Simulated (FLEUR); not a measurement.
## CrCuO2: which magnetic order is lowest

A self-consistent run ends on one state, which hangs on the start. Several orders of CrCuO2 are started in FLEUR and their energies compared.

Method: PBE with U = 3.5 eV on Cr d and U = 6 eV on Cu d; all-electron FLAPW, Dirac cores, scalar-relativistic bands, in FLEUR MaX-R8.1.

### 1. Set-up

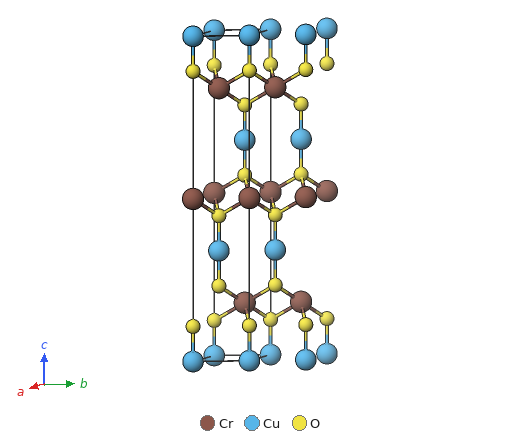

The cell as given, slightly off an axis (chromium brown, copper blue, oxygen yellow). 1×2×1 cells are drawn. This picture shows the conventional cell, with its axes. Some periodic images of atoms are drawn too.

### 2. Order 1, typed as ferro ++

The parallel start comes first: it shows whether parallel moments hold. A Hubbard U acts on the open shell, since semilocal functionals spread its electrons too much.

inpgen writes inp.xml from crystal.txt; cutoffs, mixing, functional, smearing and local orbitals are then set in the file. The k list default-1 (kpts.xml, not shown) is a Γ-centred 10×10×10 mesh; where the ranks do not divide the number of points, some are split in two of half the weight. The seed on Cu dies away in this run, so the pattern is judged on the other seeded atoms.

inp.xml reads:

```
<?xml version="1.0" encoding="UTF-8" standalone="no"?>
<fleurInput fleurInputVersion="0.39">
   <comment>
      CrCuO2
   </comment>
   <calculationSetup>
      <cutoffs Kmax="4.4" Gmax="13.2" GmaxXC="13.2" numbands="0"/>
      <scfLoop itmax="120" minDistance="0.0001" maxIterBroyd="15" imix="Anderson" alpha="0.05" precondParam="0.0" spinf="2.0" sdNocoIR="T"/>
      <coreElectrons ctail="T" frcor="F" kcrel="0" coretail_lmax="0"/>
      <xcFunctional name="pbe" relativisticCorrections="F"/>
      <magnetism jspins="2"/>
      <soc l_soc="F" theta="0.0" phi="0.0" spav="F"/>
      <expertModes spex="0" secvar="F"/>
      <geometryOptimization l_f="F" forcealpha="1.0" forcemix="BFGS" epsdisp="0.00001" epsforce="0.00001"/>
      <ldaU l_linMix="F" mixParam="0.05" spinf="1.0"/>
   </calculationSetup>
   <cell>
      <bzIntegration valenceElectrons="37.0" mode="hist" fermiSmearingEnergy="0.00367493">
         <kPointListSelection listName="default-1"/>
         <xi:include xmlns:xi="http://www.w3.org/2001/XInclude" href="kpts.xml"> </xi:include>
      </bzIntegration>
      <xi:include xmlns:xi="http://www.w3.org/2001/XInclude" href="sym.xml"> </xi:include>
      <bulkLattice scale="1.0">
         <bravaisMatrix>
            <row-1>    2.8094558294428196     1.6220400793972072    10.7714389102200006</row-1>
            <row-2>   -2.8094558294428196     1.6220400793972072    10.7714389102200006</row-2>
            <row-3>    0.0000000000000000    -3.2440801587944144    10.7714389102200006</row-3>
         </bravaisMatrix>
      </bulkLattice>
   </cell>
   <atomSpecies>
      <species name="Chromium (3.000" element="Cr" atomicNumber="24">
         <mtSphere radius="2.44" gridPoints="807" logIncrement="0.015"/>
         <atomicCutoffs lmax="10" lnonsphr="8"/>
         <electronConfig flipSpins="F">
            <coreConfig>(1s1/2) (2s1/2) (2p1/2) (2p3/2)</coreConfig>
            <valenceConfig>(3s1/2) (3p1/2) (3p3/2) (4s1/2) (3d3/2) (3d5/2)</valenceConfig>
            <stateOccupation state="(4s1/2)" spinUp="0.5" spinDown="0.5"/>
            <stateOccupation state="(3d3/2)" spinUp="1.0" spinDown="1.0"/>
            <stateOccupation state="(3d5/2)" spinUp="3.0" spinDown="0.0"/>
         </electronConfig>
         <energyParameters s="4" p="4" d="3" f="4"/>
         <ldaU l="2" U="3.5" J="0.0" l_amf="F"/>
         <lo type="SCLO" l="0" n="3" eDeriv="0"/>
         <lo type="SCLO" l="1" n="3" eDeriv="0"/>
      </species>
      <species name="Copper (Cu1.001" element="Cu" atomicNumber="29">
         <mtSphere radius="2.17" gridPoints="717" logIncrement="0.017"/>
         <atomicCutoffs lmax="8" lnonsphr="6"/>
         <electronConfig flipSpins="F">
            <coreConfig>(1s1/2) (2s1/2) (2p1/2) (2p3/2) (3s1/2) (3p1/2) (3p3/2)</coreConfig>
            <valenceConfig>(4s1/2) (3d3/2) (3d5/2)</valenceConfig>
            <stateOccupation state="(4s1/2)" spinUp="1.0" spinDown="0.0"/>
         </electronConfig>
         <energyParameters s="4" p="4" d="3" f="4"/>
         <ldaU l="2" U="6.0" J="0.0" l_amf="F"/>
      </species>
      <species name="Oxygen (O)" element="O" atomicNumber="8">
         <mtSphere radius="1.23" gridPoints="407" logIncrement="0.026"/>
         <atomicCutoffs lmax="6" lnonsphr="4"/>
         <electronConfig flipSpins="F">
            <coreConfig>(1s1/2)</coreConfig>
            <valenceConfig>(2s1/2) (2p1/2) (2p3/2)</valenceConfig>
            <stateOccupation state="(2p1/2)" spinUp="0.666667" spinDown="0.666667"/>
            <stateOccupation state="(2p3/2)" spinUp="1.333333" spinDown="1.333333"/>
         </electronConfig>
         <energyParameters s="2" p="2" d="3" f="4"/>
      </species>
   </atomSpecies>
   <atomGroups>
      <atomGroup species="Chromium (3.000">
         <relPos label="                   1">1.000/2.000 1.000/2.000 1.000/2.000</relPos>
         <force calculate="T" relaxXYZ="TTT"/>
      </atomGroup>
      <atomGroup species="Copper (Cu1.001">
         <relPos label="                   2">.0000000000 .0000000000 .0000000000</relPos>
         <force calculate="T" relaxXYZ="TTT"/>
      </atomGroup>
      <atomGroup species="Oxygen (O)">
         <relPos label="                   3">.1079200000 .1079200000 .1079200000</relPos>
         <relPos label="                   4">-.1079200000 -.1079200000 -.1079200000</relPos>
         <force calculate="T" relaxXYZ="TTT"/>
      </atomGroup>
   </atomGroups>
   <output dos="F" band="F" slice="F">
      <bandDOS minEnergy="-.5*Htr" maxEnergy="0.5*Htr" sigma="0.015" storeEVData="T"/>
      <plotting iplot="0" polar="F">
         <plot TwoD="T" vec1="  1.0  0.0  0.0" vec2="  0.0  1.0  0.0" vec3="  0.0  0.0  1.0" zero="  0.0  0.0  0.0" file="plot"/>
      </plotting>
      <moessbauerParams electricFieldGradient="F" isomerShift="F" coreHyperfine="F" valenceHyperfine="F"/>
   </output>
</fleurInput>
```

crystal.txt reads:

```
CrCuO2
&input film=F cartesian=F /
1.48670000000  0.85834664520  5.70000000000
-1.48670000000  0.85834664520  5.70000000000
0.00000000000  -1.71669329040  5.70000000000
1.8897261246
1.0 1.0 1.0

4
24 0.50000000000  0.50000000000  0.50000000000 : 3.000
29 0.00000000000  0.00000000000  0.00000000000 : 1.001
8 0.10792000000  0.10792000000  0.10792000000
8 0.89208000000  0.89208000000  0.89208000000

&kpt div1=10 div2=10 div3=10 gamma=T /
```

Run with:

```console
$ OMP_NUM_THREADS=1 inpgen -f crystal.txt > inpgen.log  # inp.xml is then edited as shown
$ OMP_NUM_THREADS=1 mpirun -n 8 fleur_MPI > fleur.log
```

The program printed:

```text
Welcome to FLEUR        (www.flapw.de)
      MaX-Release 8.1          (www.max-centre.eu)

 ========== k-point set info ==========
 Selected k-point list: default-1
 k-point list type: mesh
 0 x 0 x 0
 Number of k points: 120

 ------------Calculation Setup---------------------------
 Number of MPI-tasks      :            8
 Number of PE/node        :            8
 Number of OMP-threads    :            1
 k-points in parallel     :            8
 pe's per k-point         :            1
 No of k-point loops      :           15
 Eigenvalue solver        :       lapack
 Number of basis functions:          458
 Approximate size of matrices (H+S) per k-point:         0.003 GB
 --------------------------------------------------------
 no density matrix found ... skipping LDA+U
 Reset of history
 Iteration:     1   Distance:      43.12938236 me/bohr^3
 Iteration:     2   Distance:      33.35423182 me/bohr^3
 Iteration:     3   Distance:      28.95967808 me/bohr^3
 Iteration:     4   Distance:      15.73053230 me/bohr^3
 Iteration:     5   Distance:      18.30591104 me/bohr^3
 Iteration:     6   Distance:       4.32545409 me/bohr^3
 Iteration:     7   Distance:       3.72001596 me/bohr^3
 Iteration:     8   Distance:       1.85254573 me/bohr^3
 Iteration:     9   Distance:       1.68129849 me/bohr^3
 Iteration:    10   Distance:       1.26156817 me/bohr^3
 Iteration:    11   Distance:       0.67658018 me/bohr^3
 Iteration:    12   Distance:       0.67688894 me/bohr^3
 Iteration:    13   Distance:       0.36201204 me/bohr^3
 Iteration:    14   Distance:       0.18243246 me/bohr^3
 Iteration:    15   Distance:       0.07959680 me/bohr^3
 Iteration:    16   Distance:       0.04354314 me/bohr^3
 Iteration:    17   Distance:       0.04190093 me/bohr^3
 Iteration:    18   Distance:       0.03379273 me/bohr^3
 Iteration:    19   Distance:       0.01450496 me/bohr^3
 Iteration:    20   Distance:       0.00679284 me/bohr^3
 Iteration:    21   Distance:       0.00617514 me/bohr^3
 Iteration:    22   Distance:       0.00462381 me/bohr^3
 Iteration:    23   Distance:       0.00069216 me/bohr^3
 Iteration:    24   Distance:       0.00060521 me/bohr^3
 Iteration:    25   Distance:       0.00024255 me/bohr^3
 Iteration:    26   Distance:       0.00005180 me/bohr^3

 ********************************************************************
 Run finished successfully
 Stop message:
   all done
 ********************************************************************

--- out.xml (last complete iteration) ---
<iteration numberForCurrentRun="   26" overallNumber="   26">
         [... left out ...]
         <bandgap value="2.0326075383" units="eV"/>
         <sumValenceSingleParticleEnergies value="-10.7432307940" units="Htr"/>
         <FermiEnergy value="0.2575028823" units="Htr"/>
         <valenceDensity>
            <mtCharges spin="1">
               <mtCharge atomType="1" total="8.0480104" s="1.1791077" p="3.2599878" d="3.4817160" f="0.0883224"/>
               <mtCharge atomType="2" total="4.9481886" s="0.1762443" p="0.1196683" d="4.6265581" f="0.0179167"/>
               <mtCharge atomType="3" total="1.9039585" s="0.5903659" p="1.3105768" d="0.0026658" f="0.0002999"/>
            </mtCharges>
            <mtCharges spin="2">
               <mtCharge atomType="1" total="5.1170926" s="1.1524329" p="3.2376446" d="0.6012797" f="0.0852487"/>
               <mtCharge atomType="2" total="4.9350006" s="0.1647486" p="0.1150773" d="4.6301276" f="0.0173932"/>
               <mtCharge atomType="3" total="1.9212966" s="0.5923628" p="1.3272858" d="0.0014598" f="0.0001565"/>
            </mtCharges>
            <spinDependentCharge spin="1" total="20.0000000" interstitial="3.1958840" mtSpheres="16.8041160"/>
            <spinDependentCharge spin="2" total="17.0000000" interstitial="3.1053136" mtSpheres="13.8946864"/>
            <totalCharge value="37.0000000000"/>
         </valenceDensity>
         [... left out ...]
         <allElectronCharges>
            <spinDependentCharge spin="1" total="36.0000000" interstitial="3.2001594" mtSpheres="32.7998406"/>
            <spinDependentCharge spin="2" total="33.0000000" interstitial="3.1095813" mtSpheres="29.8904187"/>
            <totalCharge value="68.9999999766"/>
         </allElectronCharges>
         <magneticMomentsInMTSpheres units="muBohr">
            <globalMagMoment atomType="1" vec="0.00000   0.00000   2.93092"/>
            <localMagMoment atomType="1" vec="0.00000   0.00000   2.93092"/>
            <globalMagMoment atomType="2" vec="0.00000   0.00000   0.01318"/>
            <localMagMoment atomType="2" vec="0.00000   0.00000   0.01318"/>
            <globalMagMoment atomType="3" vec="0.00000   0.00000  -0.01734"/>
            <localMagMoment atomType="3" vec="0.00000   0.00000  -0.01734"/>
         </magneticMomentsInMTSpheres>
         <moessbauerParams unitsHFF="kG" unitsIS="e/bohr^3" unitsEFG="Htr/bohr^2">
         </moessbauerParams>
         <totalEnergy value="    -2856.2794211307" units="Htr">
            <sumOfEigenvalues value="    -1632.4886790891">
               <coreElectrons value="-1621.7454482950"/>
               <valenceElectrons value="-10.7432307940"/>
            </sumOfEigenvalues>
            <densityCoulombPotentialIntegral value="-4355.0378870133"/>
            <densityEffectivePotentialIntegral value="-4528.3738365538"/>
            <chargeDenXCDenIntegral value="-133.6526237151"/>
            <FockExchangeEnergyValence value="0.0000000000"/>
            <FockExchangeEnergyCore value="0.0000000000"/>
            <atomTypeDependentContributions atomType="1">
               <electronNucleiInteractionDifferentMTs value="1251.9762596461"/>
               <MadelungTerm value="-6.9382248047"/>
            </atomTypeDependentContributions>
            <atomTypeDependentContributions atomType="2">
               <electronNucleiInteractionDifferentMTs value="1989.6861426916"/>
               <MadelungTerm value="-11.3971044341"/>
            </atomTypeDependentContributions>
            <atomTypeDependentContributions atomType="3">
               <electronNucleiInteractionDifferentMTs value="168.3904008250"/>
               <MadelungTerm value="-13.7452459991"/>
            </atomTypeDependentContributions>
            <dftUCorrection value="-1.1403670270"/>
            <tkbTimesEntropy value="0.0000000000"/>
            <freeEnergy value="-2856.2794211307"/>
            <extrapolationTo0K value="-2856.2794211307"/>
         </totalEnergy>
         <ldaUDensityMatrix>
            <densityMatrixFor spin="1" atomType="1" uIndex="1" l="2" U="3.50000000" J="0.00000000">
               (+0.71717,+0.00000) (+0.00000,+0.00000) (+0.00000,+0.00000) (+0.00000,-0.30626) (+0.00000,+0.00000)
               (+0.00000,+0.00000) (+0.54940,+0.00000) (+0.00000,+0.00000) (+0.00000,+0.00000) (+0.00000,+0.30626)
               (+0.00000,+0.00000) (+0.00000,+0.00000) (+0.94859,+0.00000) (+0.00000,+0.00000) (+0.00000,+0.00000)
               (+0.00000,+0.30626) (+0.00000,+0.00000) (+0.00000,+0.00000) (+0.54940,+0.00000) (+0.00000,+0.00000)
               (+0.00000,+0.00000) (+0.00000,-0.30626) (+0.00000,+0.00000) (+0.00000,+0.00000) (+0.71717,+0.00000)
            </densityMatrixFor>
            <densityMatrixFor spin="1" atomType="2" uIndex="2" l="2" U="6.00000000" J="0.00000000">
               (+0.93704,+0.00000) (+0.00000,+0.00000) (+0.00000,+0.00000) (+0.00000,+0.00071) (+0.00000,+0.00000)
               (+0.00000,+0.00000) (+0.95115,+0.00000) (+0.00000,+0.00000) (+0.00000,+0.00000) (+0.00000,-0.00071)
               (+0.00000,+0.00000) (+0.00000,+0.00000) (+0.85018,+0.00000) (+0.00000,+0.00000) (+0.00000,+0.00000)
               (+0.00000,-0.00071) (+0.00000,+0.00000) (+0.00000,+0.00000) (+0.95115,+0.00000) (+0.00000,+0.00000)
               (+0.00000,+0.00000) (+0.00000,+0.00071) (+0.00000,+0.00000) (+0.00000,+0.00000) (+0.93704,+0.00000)
            </densityMatrixFor>
            <densityMatrixFor spin="2" atomType="1" uIndex="1" l="2" U="3.50000000" J="0.00000000">
               (+0.12504,+0.00000) (+0.00000,+0.00000) (+0.00000,+0.00000) (+0.00000,+0.08521) (+0.00000,+0.00000)
               (+0.00000,+0.00000) (+0.15410,+0.00000) (+0.00000,+0.00000) (+0.00000,+0.00000) (+0.00000,-0.08521)
               (+0.00000,+0.00000) (+0.00000,+0.00000) (+0.04300,+0.00000) (+0.00000,+0.00000) (+0.00000,+0.00000)
               (+0.00000,-0.08521) (+0.00000,+0.00000) (+0.00000,+0.00000) (+0.15410,+0.00000) (+0.00000,+0.00000)
               (+0.00000,+0.00000) (+0.00000,+0.08521) (+0.00000,+0.00000) (+0.00000,+0.00000) (+0.12504,+0.00000)
            </densityMatrixFor>
            <densityMatrixFor spin="2" atomType="2" uIndex="2" l="2" U="6.00000000" J="0.00000000">
               (+0.93732,+0.00000) (+0.00000,+0.00000) (+0.00000,+0.00000) (+0.00000,+0.00003) (+0.00000,+0.00000)
               (+0.00000,+0.00000) (+0.95369,+0.00000) (+0.00000,+0.00000) (+0.00000,+0.00000) (+0.00000,-0.00003)
               (+0.00000,+0.00000) (+0.00000,+0.00000) (+0.84810,+0.00000) (+0.00000,+0.00000) (+0.00000,+0.00000)
               (+0.00000,-0.00003) (+0.00000,+0.00000) (+0.00000,+0.00000) (+0.95369,+0.00000) (+0.00000,+0.00000)
               (+0.00000,+0.00000) (+0.00000,+0.00003) (+0.00000,+0.00000) (+0.00000,+0.00000) (+0.93732,+0.00000)
            </densityMatrixFor>
         </ldaUDensityMatrix>
         <ldaUDensityMatrixConvergence>
            <distance spin="1" distance="0.000002"/>
            <distance spin="2" distance="0.000001"/>
         </ldaUDensityMatrixConvergence>
         <densityConvergence units="me/bohr^3">
            <chargeDensity spin="1" distance="0.0000352304"/>
            <chargeDensity spin="2" distance="0.0000375094"/>
            <overallChargeDensity distance="0.0000511196"/>
            <spinDensity distance="0.0000517982"/>
         </densityConvergence>
      </iteration>
```

Elapsed: 2.5 min, on 8 MPI ranks of Arm Neoverse N1, shared host; peak memory 0.59 GiB.

Spin moment in the muffin-tin sphere by atom:

```csv
atom,spin moment in the muffin-tin sphere (μB)
Cr1,2.93
Cu2,0.01
O3,-0.02
O4,-0.02
```

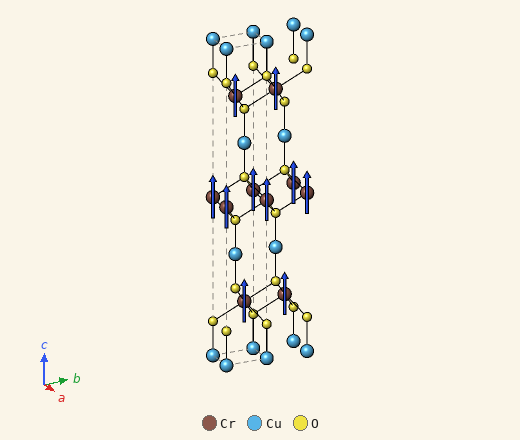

Spin moment in the muffin-tin sphere as arrows, the longest 2.93 μB. Up and down stand for the sign. Arrows give size and sign along the axis of quantisation, drawn up and down the page. 1×2×1 conventional cells are drawn. Some periodic images of atoms are drawn too.

This step gave:

* free energy: -77723.3226 eV
* program's band gap on this mesh (in a metal only a level spacing): 2.033 eV
* net moment: 3 μB
* final state: ferromagnetic

After 26 cycles the largest moment stands at 2.93 μB.

[end of part 1 of 4]

[Logs and program files are shortened in this print: banners, set-up blocks, solver, clock and traceback lines can be left out without a mark of their own.]

[Logs are printed without paths, hosts, clocks, repeated set-up lines and the standing remarks that a program may print on its own settings, such as how far it seeks lower states.]

[Hosts, paths, dates, database ids (printed as entryN), source tags and the programs' standing remarks are cut or masked in the printed files.]

[Where a cell is said to come from a database of computed structures, the database is the Materials Project.]
